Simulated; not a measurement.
# Pt_Li (+1) in a 54-atom cell of LiF (Fm-3m)

Wanted: the geometry of Pt_Li at charge +1 in LiF (Fm-3m), and the states that it brings. We take a cell of 54 host atoms with 1 Li taken out and 1 Pt put in.

Calculated with an electronic-structure code; plane-wave PAW DFT, PBEsol; relaxation and single points of a defect supercell at fixed charge in a uniform background.

## Step 1: Set-up

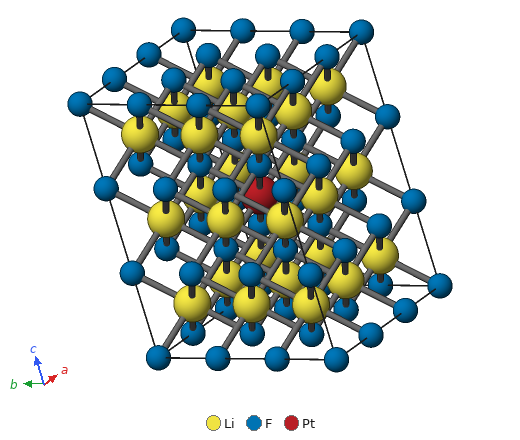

The starting structure, seen slightly off an axis (lithium yellow, fluorine blue, platinum red). Bonds to atoms that aren't drawn are left out. Some periodic images of atoms are drawn too.

The cell holds 54 atoms: 26 Li, 27 F and 1 Pt. Cell: a = 8.499 Å, b = 8.499 Å, c = 8.499 Å, α = 60.0°, β = 60.0°, γ = 60.0°. It derives from LiF (space group Fm-3m). Nearest the centre at fractional (0.667, 0.667, 0.333): Pt51 at 0.00 Å, F28 at 2.00 Å, F34 at 2.00 Å, F32 at 2.00 Å, F44 at 2.00 Å, F46 at 2.00 Å, F50 at 2.00 Å, Li13 at 2.83 Å. The cell carries charge +1.

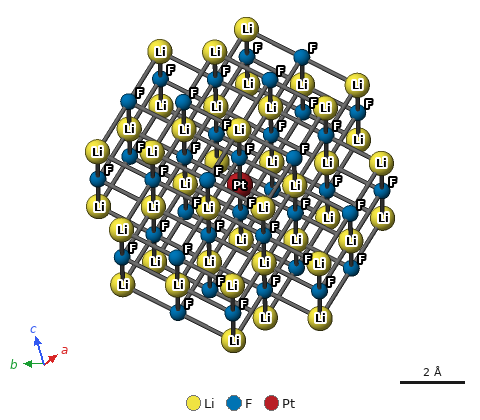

The atoms within 5 Å of the centre.

Screening for the image-charge correction: ε∞ = 2.09, ε0 = 9.46, from a response run on this crystal (DFPT, PBEsol) at that run's own cell.

The cell's shortest repeat is 8.5 Å.

The total moment is held at 2 μB.

## Step 2: Relaxing the atoms, PBEsol

Each atom starts 0.05 Å or so off its site in a random direction: a symmetric start keeps its symmetry, and would miss off-centre moves and Jahn–Teller distortions. Forces are taken at one point at (¼, ¼, ¼). The cell holds 1 electron fewer than the neutral one, with a uniform background that keeps it neutral on the whole. The moment is locked at 2 μB to get this spin state; other moments, where tried, are runs of their own.

qp1_M2.relax/input.yaml

```yaml
crystal:
  lattice:
    - [0.0, 6.00988155, 6.00988155]
    - [6.00988155, 0.0, 6.00988155]
    - [6.00988155, 6.00988155, 0.0]
  atoms:
    - { symbol: Li, position: [0.0, 0.0, 0.0] }
    - { symbol: F, position: [0.16666667, 0.16666667, 0.16666667] }
    - { symbol: Li, position: [0.0, 0.0, 0.33333333] }
    - { symbol: F, position: [0.16666667, 0.16666667, 0.5] }
    - { symbol: Li, position: [0.0, 0.0, 0.66666667] }
    - { symbol: F, position: [0.16666667, 0.16666667, 0.83333333] }
    - { symbol: Li, position: [0.0, 0.33333333, 0.0] }
    - { symbol: F, position: [0.16666667, 0.5, 0.16666667] }
    - { symbol: Li, position: [0.0, 0.33333333, 0.33333333] }
    - { symbol: F, position: [0.16666667, 0.5, 0.5] }
    - { symbol: Li, position: [0.0, 0.33333333, 0.66666667] }
    - { symbol: F, position: [0.16666667, 0.5, 0.83333333] }
    - { symbol: Li, position: [0.0, 0.66666667, 0.0] }
    - { symbol: F, position: [0.16666667, 0.83333333, 0.16666667] }
    - { symbol: Li, position: [0.0, 0.66666667, 0.33333333] }
    - { symbol: F, position: [0.16666667, 0.83333333, 0.5] }
    - { symbol: Li, position: [0.0, 0.66666667, 0.66666667] }
    - { symbol: F, position: [0.16666667, 0.83333333, 0.83333333] }
    - { symbol: Li, position: [0.33333333, 0.0, 0.0] }
    - { symbol: F, position: [0.5, 0.16666667, 0.16666667] }
    - { symbol: Li, position: [0.33333333, 0.0, 0.33333333] }
    - { symbol: F, position: [0.5, 0.16666667, 0.5] }
    - { symbol: Li, position: [0.33333333, 0.0, 0.66666667] }
    - { symbol: F, position: [0.5, 0.16666667, 0.83333333] }
    - { symbol: Li, position: [0.33333333, 0.33333333, 0.0] }
    - { symbol: F, position: [0.5, 0.5, 0.16666667] }
    - { symbol: Li, position: [0.33333333, 0.33333333, 0.33333333] }
    - { symbol: F, position: [0.5, 0.5, 0.5] }
    - { symbol: Li, position: [0.33333333, 0.33333333, 0.66666667] }
    - { symbol: F, position: [0.5, 0.5, 0.83333333] }
    - { symbol: Li, position: [0.33333333, 0.66666667, 0.0] }
    - { symbol: F, position: [0.5, 0.83333333, 0.16666667] }
    - { symbol: Li, position: [0.33333333, 0.66666667, 0.33333333] }
    - { symbol: F, position: [0.5, 0.83333333, 0.5] }
    - { symbol: Li, position: [0.33333333, 0.66666667, 0.66666667] }
    - { symbol: F, position: [0.5, 0.83333333, 0.83333333] }
    - { symbol: Li, position: [0.66666667, 0.0, 0.0] }
    - { symbol: F, position: [0.83333333, 0.16666667, 0.16666667] }
    - { symbol: Li, position: [0.66666667, 0.0, 0.33333333] }
    - { symbol: F, position: [0.83333333, 0.16666667, 0.5] }
    - { symbol: Li, position: [0.66666667, 0.0, 0.66666667] }
    - { symbol: F, position: [0.83333333, 0.16666667, 0.83333333] }
    - { symbol: Li, position: [0.66666667, 0.33333333, 0.0] }
    - { symbol: F, position: [0.83333333, 0.5, 0.16666667] }
    - { symbol: Li, position: [0.66666667, 0.33333333, 0.33333333] }
    - { symbol: F, position: [0.83333333, 0.5, 0.5] }
    - { symbol: Li, position: [0.66666667, 0.33333333, 0.66666667] }
    - { symbol: F, position: [0.83333333, 0.5, 0.83333333] }
    - { symbol: Li, position: [0.66666667, 0.66666667, 0.0] }
    - { symbol: F, position: [0.83333333, 0.83333333, 0.16666667] }
    - { symbol: Pt, position: [0.66666667, 0.66666667, 0.33333333] }
    - { symbol: F, position: [0.83333333, 0.83333333, 0.5] }
    - { symbol: Li, position: [0.66666667, 0.66666667, 0.66666667] }
    - { symbol: F, position: [0.83333333, 0.83333333, 0.83333333] }
  host:
    repeats: [3, 3, 3]
    atoms:
      - { symbol: Li, position: [0.0, 0.0, 0.0] }
      - { symbol: F, position: [0.5, 0.5, 0.5] }
total_charge: 1
basis:
  ecutwfc: 420
  xc_grid: 2
hamiltonian:
  xc: pbesol
  pseudopotentials: { kind: paw, paw: { folder: soft_1 }, xc_functional: pbe }
kpoints:
  mp_grid: { grid: [1, 1, 1], shift: [0.25, 0.25, 0.25] }
magnetization:
  spin_polarized: true
  initial_magnetization: 2
  spin_locking: { lock_magnetization: hard }
scf:
  occupations: { method: fixed }
  max_iter: 100
output:
  forces: true
  charged_corrections:
    epsilon: 2.09
    static_epsilon: 9.46
    defect_position: [0.666667, 0.666667, 0.333333]
relax:
  f_tol: 0.02
  max_steps: 80
  random_displacement: { amplitude: 0.05, seed: 8001 }
checkpoint:
  write: "../qp1_M2.relax.run"
  compress: false
  write_wavefunctions: true
  write_every: 100000
```

Command:

```console
> dft run input.yaml --threads 4 --pin off --max-ram 7536MiB --backend cpu --events-out ev --progress --plain --runs-dir out
```

Numbers of over 12 decimals in the logs are rounded to 6 here.

Output:

```text
[... repeated set-up lines and file paths are left out, and long positions are rounded to six places ...]
Engine: dft, aarch64-unknown-linux-gnu
Pseudopotentials: kind: paw
Pseudopotential: Li, paw, valence charge 3, recommended cutoff 420 eV (normal), soft_1/Li.paw
Pseudopotential: F, paw, valence charge 7, recommended cutoff 420 eV (normal), soft_1/F.paw
Pseudopotential: Pt, paw, valence charge 18, recommended cutoff 420 eV (normal), soft_1/Pt.paw
Functional definition: PBEsol
  exchange = pbesol_x
  correlation = pbesol_c
Crystal: 54 atoms, lattice volume = 434.138 Å³
Basis set: ecut = 420 eV, 8441 PW (Γ), exchange–correlation on 120×120×120 points (8 copies of the dense FFT grid, shifted against one another)
Bands: 197, of which v1, the nominal top of the filled ones, is band 142 counted from 1 (141 counted from 0)
Symmetry: 1 space group operations
k-points: 1
Non-local potential: Li, projectors of the file, l = 0: 3, l = 1: 2, l = 2: 1
Non-local potential: F, projectors of the file, l = 0: 2, l = 1: 2, l = 2: 1
Non-local potential: Pt, projectors of the file, l = 0: 3, l = 1: 2, l = 2: 2, l = 3: 1
PAW form: soft (Blöchl's): semilocal exchange-correlation on the pseudo side does not see the compensation charge
PAW frozen core: F, regenerated for the run's functional, and the local potential with it (the file was generated under x = pbe(κ = 0.804, μ = 0.219515), c = pbe(β = 0.066725))
PAW frozen core: Pt, regenerated for the run's functional, and the local potential with it (the file was generated under x = pbe(κ = 0.804, μ = 0.219515), c = pbe(β = 0.066725))
PAW one-centre angular grid: Li, 110 points (default); XC on 64 Gauss nodes
PAW one-centre angular grid: F, 110 points (default); XC on 64 Gauss nodes
PAW one-centre angular grid: Pt, 590 points (default); XC on 64 Gauss nodes
Initial density: superposition of atomic densities (chi_scale 0.1, normalization cell, long waves kept (reshape's long-wave potential 0.44 eV rms))
Starting moments: Σ|m| = 2 μB on 54 of 54 sites
Initial wavefunctions: pseudopotential atomic-orbital guess
Functional: x = pbesol(κ = 0.804, μ = 0.123457), c = pbesol(β = 0.046)
SCF iter   1: F=—  HF=-39355.635369 eV  |F-HF|=—  |Δ(HF+E_count)|=         —  Δρ=4.65e-2 (↑4.65e-2 ↓4.54e-2)  dr2=2.64e1  dr2_m=1.16e0  M=2.000 μB ∫|m|=2.076 μB  β_m=0.30  ethr=3.10e-3  ⟨swp⟩=5.0  Hψ=1180  notcnv=0  defer=94
preconditioner: auto → Resta (q_TF=auto, 2.542 Å⁻¹)  ε∞=2.9  [insulator: Δε(μ)=2.325 eV  Ē_g=19.282 eV  n_scr=112 (ndim 8)  ℏωp=26.7 eV  f_vac=0.000  ε∞_Penn≈2.9]
spin=Collinear: Resta preconditioning applied to the charge; magnetization (m = ρ↑ − ρ↓) channel mixes plain (no charge-response kernel on spin).
SCF iter   2: F=—  HF=-39352.344811 eV  |F-HF|=—  |Δ(HF+E_count)|=    3.29e0  Δρ=2.83e-2 (↑2.83e-2 ↓2.76e-2)  dr2=6.36e0  dr2_m=7.98e-1  M=2.000 μB ∫|m|=2.074 μB  β_m=0.43  ethr=3.10e-3  ⟨swp⟩=2.5  Hψ=703  notcnv=0  defer=103
SCF iter   3: F=—  HF=-39353.381235 eV  |F-HF|=—  |Δ(HF+E_count)|=    1.04e0  Δρ=1.32e-2 (↑1.07e-2 ↓1.32e-2)  dr2=1.06e0  dr2_m=1.58e-1  M=2.000 μB ∫|m|=2.073 μB  β_m=0.60  ethr=2.24e-3  ⟨swp⟩=2.5  Hψ=700  notcnv=0  defer=106
SCF iter   4: F=—  HF=-39353.743171 eV  |F-HF|=—  |Δ(HF+E_count)|=   3.62e-1  Δρ=2.65e-3 (↑2.29e-3 ↓2.65e-3)  dr2=7.40e-2  dr2_m=1.42e-3  M=2.000 μB ∫|m|=2.077 μB  β_m=0.61  ethr=3.73e-4  ⟨swp⟩=2.5  Hψ=679  notcnv=0  defer=106
SCF iter   5: F=—  HF=-39353.753077 eV  |F-HF|=—  |Δ(HF+E_count)|=   9.91e-3  Δρ=6.91e-4 (↑6.91e-4 ↓6.67e-4)  dr2=5.27e-3  dr2_m=1.50e-4  M=2.000 μB ∫|m|=2.078 μB  β_m=0.72  ethr=2.60e-5  ⟨swp⟩=2.0  Hψ=525  notcnv=0  defer=106
SCF iter   6: F=—  HF=-39353.759111 eV  |F-HF|=—  |Δ(HF+E_count)|=   6.03e-3  Δρ=3.86e-4 (↑3.56e-4 ↓3.86e-4)  dr2=9.34e-4  dr2_m=3.55e-5  M=2.000 μB ∫|m|=2.077 μB  β_m=0.71  ethr=1.86e-6  ⟨swp⟩=2.5  Hψ=501  notcnv=0  defer=106
SCF iter   7: F=—  HF=-39353.759502 eV  |F-HF|=—  |Δ(HF+E_count)|=   3.91e-4  Δρ=8.84e-5 (↑4.93e-5 ↓8.84e-5)  dr2=5.46e-5  dr2_m=5.12e-6  M=2.000 μB ∫|m|=2.077 μB  β_m=0.72  ethr=3.29e-7  ⟨swp⟩=2.0  Hψ=522  notcnv=0  defer=106
SCF iter   8: F=-39353.759518 eV  HF=-39353.759517 eV  |F-HF|=1.39e-6  |Δ(HF+E_count)|=   1.53e-5  Δρ=2.42e-5 (↑1.92e-5 ↓2.42e-5)  dr2=4.30e-6  dr2_m=3.75e-7  M=2.000 μB ∫|m|=2.077 μB  ethr=3.52e-9  ⟨swp⟩=4.0  Hψ=978  notcnv=0
SCF 1 converged in 8 iterations: F = -39353.759518 eV  dr2 = 4.30e-6
  greatest PAW one-centre occupation: 1.000 electrons in one spin orbital (limit 2), on the Pt atom at site 50 (counted from 0), in its partial waves of l = 0
relax step   1: F+E_penalty+E_count = -39353.75951830 eV  Δ(F+E_penalty+E_count) = +0.000e0 eV  max|allowed force component| = 4.466e0 eV/Å  Δτ_max = 0.0000 Å  (8 SCF iters, dr2 threshold 1.00e-5 eV, accepted)
[... the SCF cycles and remarks between the steps are left out from here to the last step ...]
relax step   2: F+E_penalty+E_count = -39355.79198335 eV  Δ(F+E_penalty+E_count) = -2.032e0 eV  max|allowed force component| = 8.672e-1 eV/Å  Δτ_max = 0.1393 Å  (5 SCF iters, dr2 threshold 1.00e-4 eV, accepted)
relax step   3: F+E_penalty+E_count = -39356.11360972 eV  Δ(F+E_penalty+E_count) = -3.216e-1 eV  max|allowed force component| = 2.490e-2 eV/Å  Δτ_max = 0.0805 Å  (6 SCF iters, dr2 threshold 4.70e-5 eV, accepted)
relax step   4: F+E_penalty+E_count = -39356.11361371 eV  Δ(F+E_penalty+E_count) = -3.987e-6 eV  max|allowed force component| = 2.455e-2 eV/Å  Δτ_max = 0.0000 Å  (4 SCF iters, accepted)
SCF iter   1: F=—  HF=-39356.113400 eV  |F-HF|=—  |Δ(HF+E_count)|=         —  Δρ=3.86e-4 (↑2.97e-4 ↓3.86e-4)  dr2=8.24e-4  dr2_m=4.13e-5  M=2.000 μB ∫|m|=2.087 μB  β_m=0.30  ethr=3.65e-6  ⟨swp⟩=4.0  Hψ=708  notcnv=0  defer=106
SCF iter   2: F=—  HF=-39356.113554 eV  |F-HF|=—  |Δ(HF+E_count)|=   1.54e-4  Δρ=2.74e-4 (↑2.10e-4 ↓2.74e-4)  dr2=4.28e-4  dr2_m=2.09e-5  M=2.000 μB ∫|m|=2.087 μB  β_m=0.65  ethr=2.90e-7  ⟨swp⟩=1.0  Hψ=410  notcnv=0  defer=103
SCF iter   3: F=—  HF=-39356.113739 eV  |F-HF|=—  |Δ(HF+E_count)|=   1.85e-4  Δρ=4.95e-5 (↑4.37e-5 ↓4.95e-5)  dr2=2.68e-5  dr2_m=1.56e-7  M=2.000 μB ∫|m|=2.087 μB  β_m=0.59  ethr=1.51e-7  ⟨swp⟩=2.5  Hψ=560  notcnv=0  defer=97
SCF iter   4: F=—  HF=-39356.114386 eV  |F-HF|=—  |Δ(HF+E_count)|=   6.47e-4  Δρ=1.29e-5 (↑1.17e-5 ↓1.29e-5)  dr2=1.62e-6  dr2_m=2.46e-8  M=2.000 μB ∫|m|=2.087 μB  β_m=0.74  ethr=9.45e-9  ⟨swp⟩=2.0  Hψ=521  notcnv=0  defer=97
SCF iter   5: F=—  HF=-39356.114387 eV  |F-HF|=—  |Δ(HF+E_count)|=   9.13e-7  Δρ=4.80e-6 (↑4.51e-6 ↓4.80e-6)  dr2=2.14e-7  dr2_m=1.23e-9  M=2.000 μB ∫|m|=2.087 μB  β_m=0.72  ethr=5.72e-10  ⟨swp⟩=2.0  Hψ=579  notcnv=0  defer=97
SCF iter   6: F=-39356.114387 eV  HF=-39356.114387 eV  |F-HF|=9.60e-10  |Δ(HF+E_count)|=   4.26e-8  Δρ=1.83e-6 (↑1.62e-6 ↓1.83e-6)  dr2=3.11e-8  dr2_m=2.58e-10  M=2.000 μB ∫|m|=2.087 μB  ethr=3.52e-11  ⟨swp⟩=3.0  Hψ=968  notcnv=0
SCF 5 converged in 6 iterations: F = -39356.114387 eV  dr2 = 3.11e-8
relax step   5: F+E_penalty+E_count = -39356.11438696 eV  Δ(F+E_penalty+E_count) = -7.732e-4 eV  max|allowed force component| = 2.231e-3 eV/Å  Δτ_max = 0.0059 Å  (6 SCF iters, accepted)
NSCF: frozen V_eff on 1 k-points
the band table was solved once a step of the walk had ended and its energy, with any forces and stress, was formed, with the checks that follow a solve (1886 applications of the Hamiltonian). They found nothing against the state; [...]
SCF converged after 6 iterations
Stability checked in part: among states of this total moment the steps that led to this state did not find it unstable. No probe was made; neither looks for a lower state of another moment (fixed_total_moment; see scf.lower_state_search)
Magnetization: 2.0000 μB (143.0000 up, 141.0000 down)
Absolute magnetization: 2.0874 μB (∫|ρ↑−ρ↓|, with the PAW one-centre terms)
Spin contamination: 0.0013 ħ² per cell (⟨S²⟩ above its minimum at these occupations)
Per-site moments (μB) at R_I (Å): [(0.00166362, 0.786683), (0.00152569, 0.799830), (-9.203536136799969e-6, 0.825702), [... 51 left out ...]
Free energy (F): -39356.114387 eV
Harris-Foulkes:  -39356.114387 eV  (|F-HF|=9.60e-10)
Internal energy: -39356.114387 eV  (E = F + TS)
E sigma→0 (E₀):  -39356.114387 eV
Fermi energy:    4.960597 (↑ 4.960597, ↓ 3.828026) eV
--- Per-component energies (eV) ---
  E_band       = -3314.399347
  E_kinetic    = 6399.017362
  E_local      = -19781.463493  (includes V_loc(G=0)·N_el)
  E_nonlocal   = 2069.671639
  E_hartree    = 6977.056975
  E_xc         = -2530.104829
  E_vxc        = -3240.869790  (∫ρ·V_xc dr)
  E_paw        = -15287.228177  (= ΣΔE_a)
  E_vpaw       = -2714.895929  (= ΣTr[D̂ρ^β])
  E_aug_tail   = 0.026436  (compensation charges beyond the density's cutoff)
  E_ewald      = -17204.523282
  E_core_change = 1.432983  (= ΣΔE_core)
  E_smearing   = -0.000000  (= −TS)
  E_closure    = -0.000000  (closes the sum)
  E_deformation_potential = 16.411055  (in the stress; not in F)
  Σ components = -39356.114387   (vs F -39356.114387, Δ=0.00e0)
--- Forces (eV/Å), atoms counted from 1 ---
  atom   1  Li     0.00025231     0.00021325     0.00092580
  atom   2  F      0.00111343     0.00055956     0.00031486
  [... 25 atoms left out ...]
  atom  28  F     -0.00156061    -0.00174327    -0.00001567
  [... 3 atoms left out ...]
  atom  32  F     -0.00165521     0.00014678    -0.00155187
  [... 1 atom left out ...]
  atom  34  F      0.00045031     0.00187611     0.00137951
  atom  35  Li    -0.00099448     0.00036473     0.00068037
  [... 8 atoms left out ...]
  atom  44  F     -0.00043231    -0.00223009    -0.00127303
  [... 1 atom left out ...]
  atom  46  F      0.00159028    -0.00062616     0.00150984
  atom  47  Li     0.00005830    -0.00036000     0.00121883
  [... 2 atoms left out ...]
  atom  50  F      0.00155734     0.00190040    -0.00003480
  atom  51  Pt    -0.00006075     0.00037813     0.00037865
  [... 1 atom left out ...]
  atom  53  Li     0.00082386     0.00083007     0.00071491
  [... 1 atom left out ...]
  max |Σ_I F_I| component: 8.81e-5 eV/Å
--- Charged-cell corrections in eV (Makov–Payne, q = +1.000 e, ε = 9.460) ---
  F (periodic)     = -39356.114387  (uncorrected; the corrections below are reported, never added to it)
  E_corr1          = +0.290309  (monopole, q²α_M/2εL)
  F Makov-Payne    = -39355.824078  (F + E_corr1; no measured alignment; for a localised charge, not one spread in a band: unchecked)
  no potential alignment in this run, which stands beside a crystal: run the host's input off dft write-host-input, and read the two finished runs by dft place-levels (neither reads a slab, a wire or a sheet, whose cell leaves a vacuum)
--- Band table (eV) ---
  k-point 0 ↑: bands = ["-93.3500", "-47.6357", "-47.6356", "-47.6307", [... 189 left out ...] "19.1861", "19.3000", "19.3259", "19.4481"]
  k-point 0 ↓: bands = ["-92.5191", "-46.6263", "-46.6262", "-46.6244", [... 189 left out ...] "19.2008", "19.3391", "19.3427", "19.4670"]
--- Relaxed structure (5 steps of the walk, 5 accepted, 0 SCFs on fresh bases) ---
  F+E_penalty+E_count = -39356.11438696 eV   max|allowed force component| = 2.231e-3 eV/Å
  atoms:
    - { symbol: Li, position: [0.004546, 0.005254, -0.005206] }
    - { symbol: F, position: [0.166400, 0.167086, 0.165668] }
    [... 25 atoms left out ...]
    - { symbol: F, position: [0.486887, 0.487581, 0.512451] }
    [... 3 atoms left out ...]
    - { symbol: F, position: [0.486883, 0.846556, 0.153468] }
    [... 1 atom left out ...]
    - { symbol: F, position: [0.486914, 0.846609, 0.512466] }
    - { symbol: Li, position: [0.321465, 0.667116, 0.677870] }
    [... 8 atoms left out ...]
    - { symbol: F, position: [0.845845, 0.487569, 0.153506] }
    [... 1 atom left out ...]
    - { symbol: F, position: [0.845868, 0.487638, 0.512489] }
    - { symbol: Li, position: [0.666360, 0.322205, 0.677858] }
    [... 2 atoms left out ...]
    - { symbol: F, position: [0.845857, 0.846613, 0.153497] }
    - { symbol: Pt, position: [0.666370, 0.667094, 0.332982] }
    [... 1 atom left out ...]
    - { symbol: Li, position: [0.666389, 0.667101, 0.677851] }
    [... 1 atom left out ...]
```

Wall time 34 s (4 threads of Arm Neoverse V1, shared host); peak memory 1.3 GiB.

Relaxation path:

```
step  energy less that of the first step (eV)  largest force component (eV/Å)
   1                                   0.0000                          4.4658
   2                                  -2.0325                          0.8672
   3                                  -2.3541                          0.0249
   4                                  -2.3541                          0.0245
   5                                  -2.3549                          0.0022
```

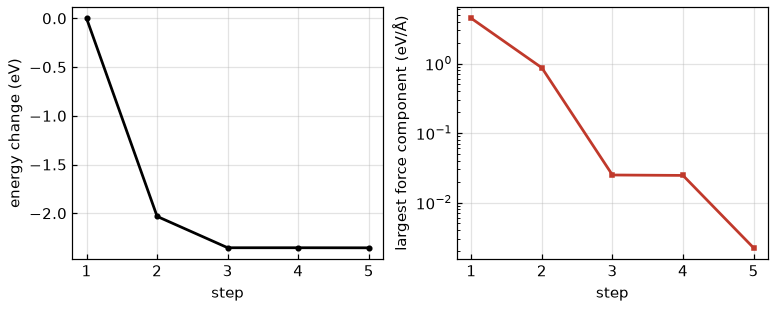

Energy and largest force along the relaxation.

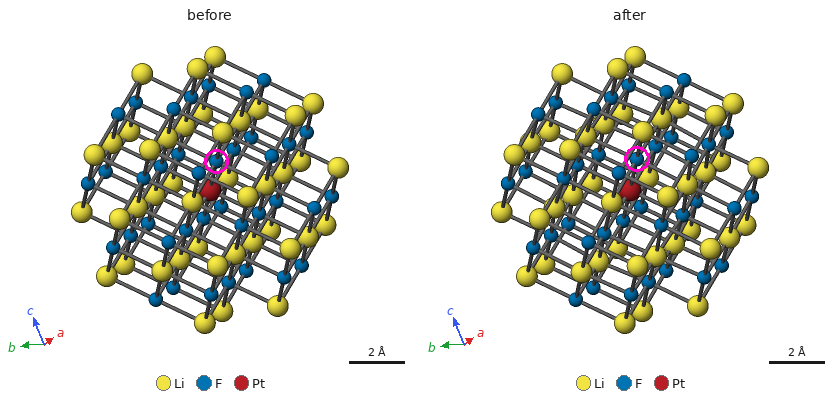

Before and after: the atoms that start within 5 Å of the centre. F28, which moves most, is ringed if it is among them.

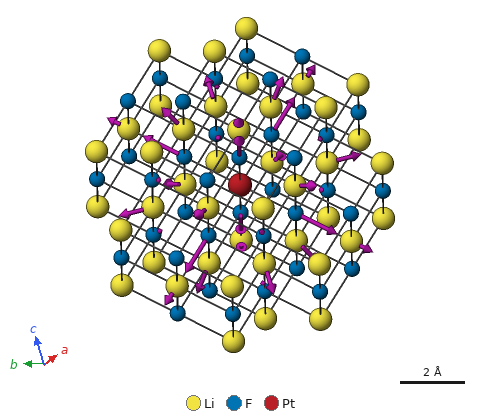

Displacements in the relaxation from the typed sites near the centre, exaggerated, the mean shift taken out; the longest in the cell stands for 0.15 Å.

The atoms that moved most (Å, from the sites as typed, ahead of the random displacement, the mean shift of all atoms taken out):

```
atom      dx      dy      dz  length
 F28   0.000   0.000  -0.154   0.154
 F46   0.000   0.154   0.000   0.154
 F34   0.154   0.000   0.000   0.154
 F32   0.000  -0.154   0.000   0.154
 F44  -0.154   0.000   0.000   0.154
 F50   0.000   0.000   0.154   0.154
Li35   0.070   0.000  -0.069   0.098
Li37   0.000  -0.069   0.070   0.098
```

The largest force component ends at 0.0022 eV/Å, within the tolerance of 0.02 eV/Å. The energy fell by 2.35 eV, counted from the randomly displaced start.

Neighbours of Pt51 at the end:

```
atom  distance (Å)
 F28         2.158
 F34         2.158
 F32         2.158
 F44         2.158
 F46         2.158
 F50         2.158
Li33         2.931
Li15         2.931
Li39         2.931
Li49         2.931
Li13         2.931
Li47         2.931
Li53         2.931
Li21         2.931
 Li9         2.931
Li45         2.931
```

(Part 1 of 2 ends here.)

[Logs are printed without paths, hosts, clocks, repeated set-up lines and the standing remarks that a program may print on its own settings, such as how far it seeks lower states.]

[Hosts, paths, dates, database ids (printed as entryN), source tags and the programs' standing remarks are cut or masked in the printed files.]

[A defect's name tells the site on which it was built; relaxed atoms can leave that site.]

[For some hosts the program warned that the k-mesh of the response run may be too coarse for force constants and the static dielectric constant; such warnings are not shown here.]
